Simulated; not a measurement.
Cr3N2: single-point calculation

- system: Cr3N2 (5 atoms in the cell)
- method: DFT, r2SCAN, dispersion d3bjatm, plane waves, PAW, spin-polarised

The structure derives from a Materials Project entry. Figures and captions count atoms from 1; the log counts them from 0 in places.

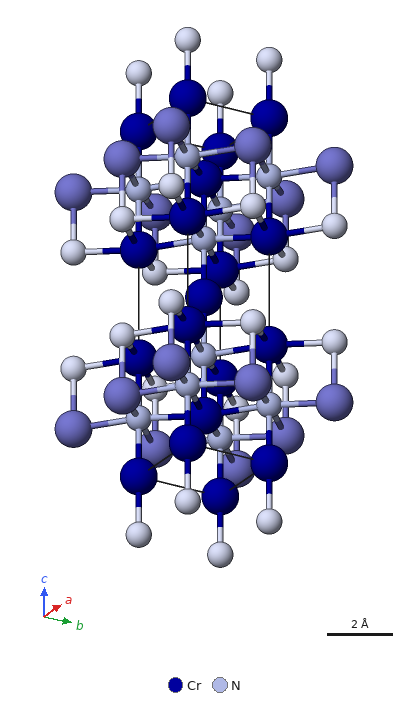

**Figure 1.** The structure (ball-and-stick view of the cell 2 times as large as that of the calculation, set on its symmetry axes, seen at an oblique angle; neighbours outside the cell are drawn fainter).

### Results in brief

| quantity | value |
| --- | --- |
| outcome | converged |
| space group (tolerance 0.01 Å) | I4/mmm (139) |
| electrons treated | 52 |
| free energy | −10921.4415 eV |
| Fermi energy | 16.531 eV |
| gap on the k-point mesh | none (metallic) |
| net moment of the cell | 2.04 μB |
| integrated absolute moment | 8.35 μB |
| pressure | −1.56 GPa |
| largest force (length of the vector) | under 0.001 eV/Å |
| hardware | 4 threads of Intel Xeon @ 2.50GHz (Skylake/Cascade Lake), 192 GiB of memory available, shared host |
| wall time | 3.8 min (CPU time 14 min) |
| peak memory | 1.5 GiB |

### Remarks

Settings chosen away from the usual ones: hamiltonian.dispersion set to d3bjatm; scf.mixing.preconditioner set to resta; scf.eigensolver.kind set to davidson. Warnings of the run: the state was not tested for a lower one.

### The input
```yaml
crystal:
  lattice:
    - [-1.4631776786, 1.4631776786, 5.8144083403]
    - [1.4631776786, -1.4631776786, 5.8144083403]
    - [1.4631776786, 1.4631776786, -5.8144083403]
  atoms:
    - { symbol: Cr, position: [0.0, 0.0, 0.0], spin: -2.6 }
    - { symbol: Cr, position: [0.6569843967, 0.6569843967, 0.0], spin: 2.4 }
    - { symbol: Cr, position: [0.3430156033, 0.3430156033, 0.0], spin: 2.4 }
    - { symbol: "N", position: [0.8312762716, 0.8312762716, 0.0] }
    - { symbol: "N", position: [0.1687237284, 0.1687237284, 0.0] }
basis:
  ecutwfc: 500
kpoints:
  mp_grid: { grid: [18, 18, 18] }
hamiltonian:
  xc: r2scan
  dispersion: d3bjatm
scf:
  occupations: { method: gaussian, width: 0.1 }
  mixing: { preconditioner: resta }
  eigensolver: { kind: davidson }
output:
  forces: true
  eigenvalues: true
  stress: true
magnetization:
  spin_polarized: true
```

Launch command:
```bash
dft run input.yaml --threads 4 --pin off --max-ram 10240MiB --backend cpu --events-out ev --progress --plain --runs-dir out
```

### What the program printed
```
basis.fft_grid_basis auto: the FFT boxes are laid along the combinations [[1, 0, 1], [0, 1, 1], [0, 0, 1]] of the cell's own vectors, 2.926, 2.926 and 6.172 Å long. The dense box has 24×24×48 points. Along the cell's own vectors, as sized, it would have 48×48×48, 4.00 times as many. Of the 16 symmetry operations that the crystal satisfies within crystal.symmetry.tolerance (time reversal apart; of a slab, those that keep its plane) the dense box along the cell's own vectors carries 16, and the one as laid loses 12 of those. basis.fft_grid_basis: typed keeps the cell's own vectors: state it where this run's energies or levels are differenced outside the engine with another run's, or held beside a run that keeps those vectors.
Engine: dft, x86_64-unknown-linux-gnu
Pseudopotentials: kind: paw
Pseudopotential: Cr, paw, valence charge 14, recommended cutoff 500 eV (meta_gga), Cr.paw
Pseudopotential: N, paw, valence charge 5, recommended cutoff 500 eV (meta_gga), N.paw
Functional definition: r2SCAN
  parameter k0 = 0.174
  parameter k1 = 0.065
  parameter a1 = 4.9479
  exchange = r2scan_x(k0 = k0, k1 = k1, a1 = a1)
  correlation = r2scan_c
Crystal: 5 atoms, lattice volume = 49.792 Å³
Basis set: ecut = 500 eV, 1289 PW (Γ), FFT grids on a1+a3, a2+a3, a3, exchange–correlation on 96×96×192 points (64 copies of the dense FFT grid, shifted against one another)
Bands: 36, of which v1, the nominal top of the filled ones, is band 26 counted from 1 (25 counted from 0)
Symmetry: 16 space group operations
Space group: I4/mmm (ITA 139), of the structure as read, at distance tolerance 3.7e-5 Å
Magnetic group: BNS 139.531 (UNI 1191), of the structure as read, at distance tolerance 3.7e-5 Å
k-points: 480 of 5832
Non-local potential: Cr, projectors of the file, l = 0: 3, l = 1: 2, l = 2: 3, l = 3: 1
Non-local potential: N, projectors of the file, l = 0: 2, l = 1: 2, l = 2: 1
PAW form: soft (Blöchl's): semilocal exchange-correlation on the pseudo side does not see the compensation charge
PAW frozen core: Cr, regenerated for the run's functional (the file was generated under x = pbe(κ = 0.804, μ = 0.2195149727645171), c = pbe(β = 0.06672455060314922))
PAW frozen core: N, regenerated for the run's functional (the file was generated under x = pbe(κ = 0.804, μ = 0.2195149727645171), c = pbe(β = 0.06672455060314922))
PAW one-centre angular grid: Cr, 590 points (default); XC on 160 Gauss nodes
PAW one-centre angular grid: N, 302 points (default); XC on 160 Gauss nodes
Initial density: superposition of atomic densities (chi_scale 0.1, normalization cell, long waves kept (reshape's long-wave potential 0.40 eV rms))
Starting moments: Σ|m| = 7.4 μB on 3 of 5 sites
Initial wavefunctions: pseudopotential atomic-orbital guess
Functional: x = r2scan, c = r2scan; τ floored in thin density (d = 2e-4 eV/Å³)
iter 1 solved again at ethr=3.26e-2 eV; its pass at ethr=1.00e-1 eV (dr2=1.69e1 eV) is discarded
SCF iter   1: F=—  HF=-10925.169939 eV  |F-HF|=—  |Δ(HF+E_count)|=         —  Δρ=9.95e-2 (↑9.95e-2 ↓8.38e-2)  dr2=2.01e1  dr2_τ=2.08e-1  dr2_m=2.24e-1  M=1.651 μB ∫|m|=6.305 μB  β_m=1.00  ethr=3.26e-2  ⟨swp⟩=2.7  Hψ=163922  notcnv=0
Mixer restart at iter 1: flushing history
preconditioner: resta → none: no Penn estimate of ε∞ (the spectrum reads as a metal's), so the residual is mixed unfiltered; type scf.mixing.eps_inf to filter at a value of your own  [metal: Δε(μ)=0.001 eV  Ē_g=8.893 eV  σ=0.100 eV  W_gap=0.01  ℏωp=27.8 eV]
SCF iter   2: F=—  HF=-10920.960328 eV  |F-HF|=—  |Δ(HF+E_count)|=    4.21e0  Δρ=8.64e-2 (↑8.64e-2 ↓3.14e-2)  dr2=5.47e0  dr2_τ=1.00e-1  dr2_m=8.67e-1  M=2.263 μB ∫|m|=7.290 μB  β_m=1.00  ethr=3.26e-2  ⟨swp⟩=3.6  Hψ=91620  notcnv=0  defer=18  κ⁻¹=1.0e0(r=1)
iter 3 solved again at ethr=8.43e-4 eV; its pass at ethr=1.05e-2 eV (dr2=4.38e-1 eV) is discarded
SCF iter   3: F=—  HF=-10921.087793 eV  |F-HF|=—  |Δ(HF+E_count)|=   1.27e-1  Δρ=2.90e-2 (↑2.51e-2 ↓2.90e-2)  dr2=4.84e-1  dr2_τ=1.89e-2  dr2_m=1.70e-1  M=2.023 μB ∫|m|=7.424 μB  β_m=1.00  ethr=8.43e-4  ⟨swp⟩=3.1  Hψ=160841  notcnv=0  defer=35  κ⁻¹=5.4e-2(r=2)
SCF iter   4: F=—  HF=-10921.046619 eV  |F-HF|=—  |Δ(HF+E_count)|=   4.12e-2  Δρ=1.67e-2 (↑1.67e-2 ↓1.21e-2)  dr2=1.28e-1  dr2_τ=6.28e-3  dr2_m=1.59e-2  M=2.068 μB ∫|m|=7.557 μB  β_m=1.00  ethr=8.43e-4  ⟨swp⟩=3.5  Hψ=81877  notcnv=0  defer=41  κ⁻¹=4.7e-3(r=3)
SCF iter   5: F=—  HF=-10921.834720 eV  |F-HF|=—  |Δ(HF+E_count)|=         —  Δρ=2.24e-2 (↑2.08e-2 ↓2.24e-2)  dr2=7.61e-2  dr2_τ=8.22e-3  dr2_m=1.71e-1  M=2.035 μB ∫|m|=8.347 μB  β_m=1.00  ethr=2.46e-4  ⟨swp⟩=3.0  Hψ=75259  notcnv=0  defer=18
Mixer restart at iter 5: flushing history
SCF iter   6: F=—  HF=-10921.494361 eV  |F-HF|=—  |Δ(HF+E_count)|=   3.40e-1  Δρ=1.15e-2 (↑7.60e-3 ↓1.15e-2)  dr2=1.76e-1  dr2_τ=2.54e-3  dr2_m=1.44e-2  M=2.029 μB ∫|m|=8.217 μB  β_m=1.00  ethr=9.62e-5  ⟨swp⟩=4.1  Hψ=113469  notcnv=0  defer=3
SCF iter   7: F=—  HF=-10921.438761 eV  |F-HF|=—  |Δ(HF+E_count)|=   5.56e-2  Δρ=4.39e-3 (↑4.39e-3 ↓2.35e-3)  dr2=1.37e-2  dr2_τ=1.07e-3  dr2_m=2.58e-3  M=2.038 μB ∫|m|=8.292 μB  β_m=1.00  ethr=9.62e-5  ⟨swp⟩=3.4  Hψ=92357  notcnv=0  defer=41  κ⁻¹=1.0e0(r=1)
SCF iter   8: F=—  HF=-10921.441137 eV  |F-HF|=—  |Δ(HF+E_count)|=   2.38e-3  Δρ=2.16e-3 (↑1.30e-3 ↓2.16e-3)  dr2=2.45e-3  dr2_τ=6.68e-5  dr2_m=1.05e-3  M=2.033 μB ∫|m|=8.323 μB  β_m=1.00  ethr=2.64e-5  ⟨swp⟩=3.5  Hψ=74698  notcnv=0  defer=32  κ⁻¹=9.0e-2(r=2)
SCF iter   9: F=—  HF=-10921.441304 eV  |F-HF|=—  |Δ(HF+E_count)|=   1.68e-4  Δρ=6.48e-4 (↑6.48e-4 ↓5.79e-4)  dr2=1.15e-4  dr2_τ=1.05e-5  dr2_m=1.06e-4  M=2.037 μB ∫|m|=8.334 μB  β_m=1.00  ethr=4.70e-6  ⟨swp⟩=3.0  Hψ=63578  notcnv=0  κ⁻¹=6.7e-3(r=3)
SCF iter  10: F=—  HF=-10921.441377 eV  |F-HF|=—  |Δ(HF+E_count)|=   7.30e-5  Δρ=2.36e-4 (↑2.03e-4 ↓2.36e-4)  dr2=2.09e-5  dr2_τ=2.45e-6  dr2_m=3.26e-6  M=2.037 μB ∫|m|=8.342 μB  β_m=1.00  ethr=2.21e-7  ⟨swp⟩=3.4  Hψ=75305  notcnv=0  κ⁻¹=3.0e-4(r=4)
SCF iter  11: F=—  HF=-10921.441447 eV  |F-HF|=—  |Δ(HF+E_count)|=   6.98e-5  Δρ=1.45e-4 (↑1.28e-4 ↓1.45e-4)  dr2=7.82e-6  dr2_τ=8.84e-7  dr2_m=8.86e-7  M=2.037 μB ∫|m|=8.344 μB  β_m=1.00  ethr=4.02e-8  ⟨swp⟩=3.2  Hψ=72997  notcnv=0  κ⁻¹=1.6e-5(r=5)
SCF iter  12: F=—  HF=-10921.441513 eV  |F-HF|=—  |Δ(HF+E_count)|=   6.56e-5  Δρ=4.12e-5 (↑3.92e-5 ↓4.12e-5)  dr2=8.90e-7  dr2_τ=8.97e-8  dr2_m=4.67e-8  M=2.038 μB ∫|m|=8.347 μB  β_m=1.00  ethr=1.50e-8  ⟨swp⟩=4.0  Hψ=87884  notcnv=0  κ⁻¹=2.1e-6(r=6)
SCF iter  13: F=—  HF=-10921.441527 eV  |F-HF|=—  |Δ(HF+E_count)|=   1.44e-5  Δρ=1.11e-5 (↑1.11e-5 ↓1.03e-5)  dr2=1.52e-7  dr2_τ=3.73e-9  dr2_m=2.60e-9  M=2.038 μB ∫|m|=8.347 μB  β_m=1.00  ethr=1.71e-9  ⟨swp⟩=4.1  Hψ=95727  notcnv=0  κ⁻¹=2.2e-7(r=7)
SCF iter  14: F=—  HF=-10921.441528 eV  |F-HF|=—  |Δ(HF+E_count)|=   8.60e-7  Δρ=5.28e-6 (↑5.28e-6 ↓5.00e-6)  dr2=1.95e-8  dr2_τ=6.66e-10  dr2_m=1.55e-9  M=2.038 μB ∫|m|=8.347 μB  β_m=1.00  ethr=2.93e-10  ⟨swp⟩=3.2  Hψ=81001  notcnv=0  κ⁻¹=4.4e-8(r=8)
SCF iter  15: F=—  HF=-10921.441528 eV  |F-HF|=—  |Δ(HF+E_count)|=   1.81e-7  Δρ=2.58e-6 (↑1.88e-6 ↓2.58e-6)  dr2=2.88e-9  dr2_τ=1.54e-10  dr2_m=7.43e-10  M=2.038 μB ∫|m|=8.347 μB  β_m=1.00  ethr=3.75e-11  ⟨swp⟩=4.0  Hψ=90421  notcnv=0  κ⁻¹=1.5e-7(r=8)
SCF iter  16: F=-10921.441528 eV  HF=-10921.441528 eV  |F-HF|=2.34e-9  |Δ(HF+E_count)|=   8.36e-9  Δρ=1.07e-6 (↑9.16e-7 ↓1.07e-6)  dr2=5.74e-10  dr2_τ=3.06e-11  dr2_m=4.96e-11  M=2.038 μB ∫|m|=8.347 μB  ethr=5.54e-12  ⟨swp⟩=3.6  Hψ=84667  notcnv=0
SCF 1 converged in 16 iterations: F = -10921.441528 eV  dr2 = 5.74e-10
  Residual-converged pass: ⟨swp⟩=2.0  Hψ=41927  notcnv=0  max |occ|·‖R‖ = 6.7e-6 eV (tolerance 6.7e-6 eV)  dr2=5.71e-10  dr2_τ=3.06e-11  dr2_m=5.02e-11  dr2_onsite=2.03e-9  max |Δocc| = 4.1e-10
  greatest PAW one-centre occupation: 1.000 electrons in one spin orbital (limit 2), on the Cr atom at site 2 (counted from 0), in its partial waves of l = 0
```

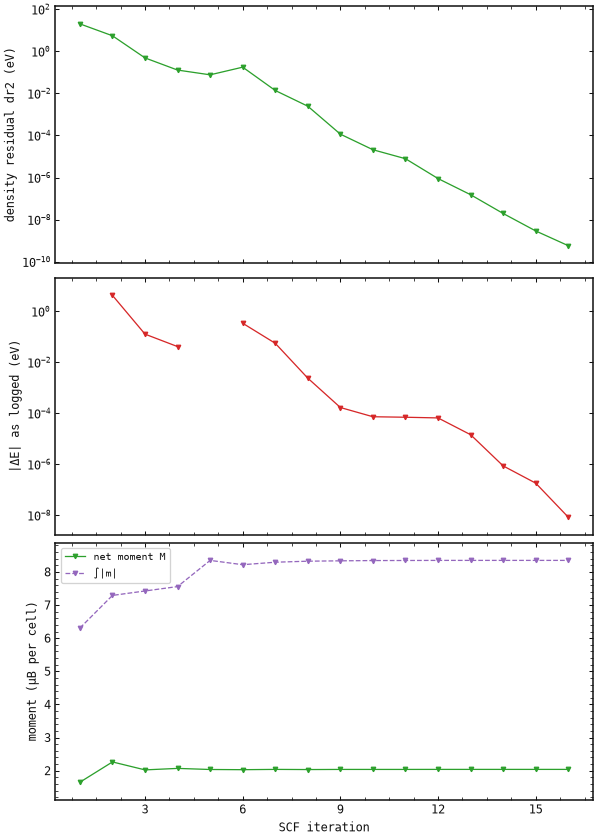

**Figure 2.** Convergence of the self-consistent field: density residual dr2, size of the energy change and magnetic moment against the SCF iteration. The residual comes down, with one marked jump up, by a factor of about 2.5, at step 6. The net moment goes from 1.7 to 2.0 μB per cell.

```
this state was not tested for a lower state beside it, because the mixer in use, unlike msr1, does not test its closes by its own steps (another_mixer; see scf.mixing.algorithm and scf.lower_state_search)
SCF converged after 16 iterations
Magnetization: 2.0378 μB (27.0189 up, 24.9811 down)
Absolute magnetization: 8.3481 μB (∫|ρ↑−ρ↓|, with the PAW one-centre terms)
Spin contamination: 2.8290 ħ² per cell (⟨S²⟩ above its minimum at these occupations)
Per-site moments (μB) at R_I (Å): [(-2.371441876032587, 0.8093486392327645), (2.1709669617565535, 0.8360584081286945), (2.1709669617565543, 0.8360584081286947), (-0.004354614906020294, 0.8093486392327647), (-0.004354614906020316, 0.8093486392327645)]
Free energy (F): -10921.441528 eV
Harris-Foulkes:  -10921.441528 eV  (|F-HF|=2.34e-9)
Internal energy: -10921.438563 eV  (E = F + TS)
E sigma→0 (E₀):  -10921.440045 eV
Entropy (-TS):   -0.002965 eV (-0.593 meV/atom)
Fermi energy:    16.531087 eV
--- Per-component energies (eV) ---
  E_band       = -539.559932
  E_kinetic    = 1291.718452
  E_local      = -4235.122831  (includes V_loc(G=0)·N_el)
  E_nonlocal   = 335.381258
  E_hartree    = 1787.867671
  E_xc         = -531.393534
  E_vxc        = -767.213847  (∫ρ·V_xc dr)
  E_paw        = -3871.637774  (= ΣΔE_a)
  E_vpaw       = -786.969427  (= ΣTr[D̂ρ^β])
  E_aug_tail   = 0.000771  (compensation charges beyond the density's cutoff)
  E_vtau       = 46.909687  (kinetic-family band-sum trace: ∫τ·v_τ [+ j·A + Jᵃ·Aᵃ] dr)
  E_ewald      = -5696.735654
  E_disp       = -0.640811  (pairwise vdW)
  E_core_change = -0.876111  (= ΣΔE_core)
  E_smearing   = -0.002965  (= −TS)
  E_closure    = 0.000000  (closes the sum)
  Σ components = -10921.441528   (vs F -10921.441528, Δ=0.00e0)
--- Forces (eV/Å), atoms counted from 1 ---
  atom   1  Cr    -0.00000000     0.00000000     0.00000000
  atom   2  Cr     0.00000000     0.00000000     0.00041829
  atom   3  Cr     0.00000000     0.00000000    -0.00041829
  atom   4  N      0.00000000     0.00000000    -0.00035975
  atom   5  N      0.00000000     0.00000000     0.00035975
  max |Σ_I F_I| component: 3.69e-18 eV/Å
--- Stress (GPa, compression-positive) ---
       -1.563104       0.000000      -0.000000
        0.000000      -1.563104      -0.000000
        0.000000      -0.000000      -1.562591
  P = ⅓ Tr σ = -1.5629 GPa (-15.629 kbar)
--- Band table (eV; the first three rows and the last of 960) ---
  k-point 0 ↑: bands = ["-59.5751", "-59.5570", "-55.5472", "-29.7986", "-29.7273", "-29.7273", "-29.6958", "-29.6937", "-29.6937", "-26.0412", "-25.4860", "-25.4860", "-1.4191", "0.1756", "9.3669", "11.9839", "12.3709", "12.5475", "12.7566", "12.7566", "12.8528", "14.2577", "14.2577", "14.7200", "14.7200", "15.5586", "15.5586", "16.1135", "16.4978", "16.8951", "17.3939", "18.3860", "19.9543", "20.2881", "20.2881", "22.6310"]
  k-point 1 ↑: bands = ["-59.5742", "-59.5566", "-55.5465", "-29.7979", "-29.7341", "-29.7311", "-29.6976", "-29.6970", "-29.6924", "-26.0403", "-25.4899", "-25.4896", "-1.3452", "0.2279", "9.3783", "11.9321", "12.0516", "12.0595", "12.6969", "12.9341", "13.1733", "13.6789", "14.4285", "14.6515", "14.7312", "15.3240", "15.5560", "16.5249", "16.8288", "17.2977", "17.4559", "18.4344", "19.9084", "20.2185", "20.2710", "22.7337"]
  k-point 2 ↑: bands = ["-59.5713", "-59.5553", "-55.5445", "-29.7960", "-29.7485", "-29.7420", "-29.7081", "-29.7063", "-29.6878", "-26.0375", "-25.5010", "-25.4999", "-1.1353", "0.3695", "9.4133", "11.3440", "11.3956", "12.1658", "12.3979", "12.6975", "12.7629", "13.5743", "14.7162", "14.8225", "14.8247", "15.3209", "15.6030", "16.6837", "17.3552", "17.6300", "18.1948", "18.5294", "19.7894", "20.1090", "20.2246", "23.0071"]
  k-point 479 ↓: bands = ["-59.2906", "-56.3359", "-56.3154", "-29.4433", "-29.4433", "-29.4219", "-26.5775", "-26.4695", "-26.4207", "-26.4207", "-26.3813", "-26.3813", "-1.0816", "-0.1674", "10.0380", "10.6668", "12.7953", "13.3309", "13.3309", "13.3360", "13.3360", "13.4094", "15.7833", "16.2768", "16.6072", "16.6072", "16.7495", "17.5875", "18.0729", "18.0775", "18.2737", "18.2737", "19.5911", "19.5911", "19.9624", "21.9001"]
```

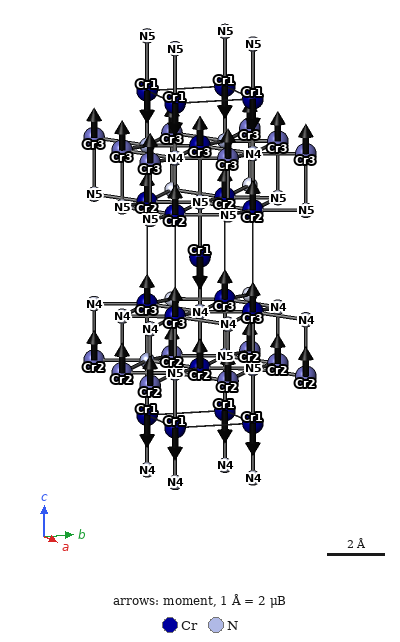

**Figure 3.** Magnetic moments of the sites as black arrows (ball-and-stick view of the cell 2 times as large as that of the calculation, set on its symmetry axes, seen slightly off an axis; neighbours outside the cell are drawn fainter; atoms are numbered from 1 in the order of the input); small moments hardly show. The run is collinear, so the axis drawn is arbitrary. Site moments: Cr1 (−2.37 μB); Cr2, Cr3 (2.17 μB). They are counted near the atoms and needn't add up to the moment of the cell.
